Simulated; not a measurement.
# The band structure of Cs₃Bi

Cs₃Bi (space group Fm3̄m, No. 225); a = 9.393 Å. The plot shows bands taken from an r²SCAN calculation by the program (a plane-wave cutoff of 500 eV and 6 × 6 × 6 k-points). Dots are the computed points. Zero is the top of the valence band.

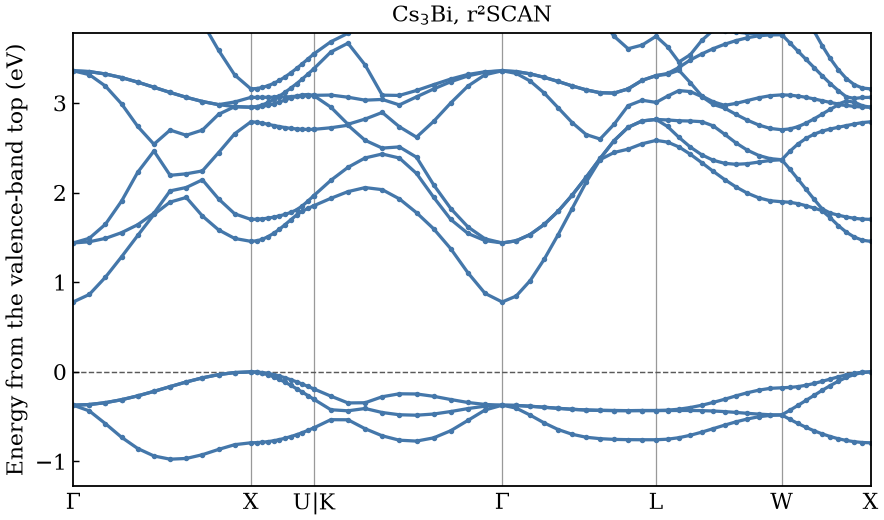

Along this path the valence-band top lies at X and the conduction-band bottom at Γ. That makes an indirect gap of 0.78 eV. Vertical transitions start at 1.15 eV, at Γ. The uppermost set of filled bands, three in number, spans 1.0 eV on these lines. No spin–orbit coupling is included, which for Bi changes the bands noticeably. The run says nothing on whether this crystal structure is the stable one.

| point | highest filled (eV) | lowest empty (eV) | difference (eV) |
| --- | --- | --- | --- |
| Γ | −0.37 | 0.78 | 1.15 |
| X | 0.00 | 1.46 | 1.46 |
| U | −0.19 | 1.85 | 2.04 |
| K | −0.19 | 1.85 | 2.04 |
| L | −0.43 | 2.58 | 3.02 |
| W | −0.18 | 1.90 | 2.08 |

Measured cost: 14 s on 8 threads of Arm Neoverse N1, shared host (SCF, bands and DOS, r2SCAN, Cs3Bi, 4 atoms, k-mesh 6×6×6, cutoff 500 eV, dense mesh 8×8×8).
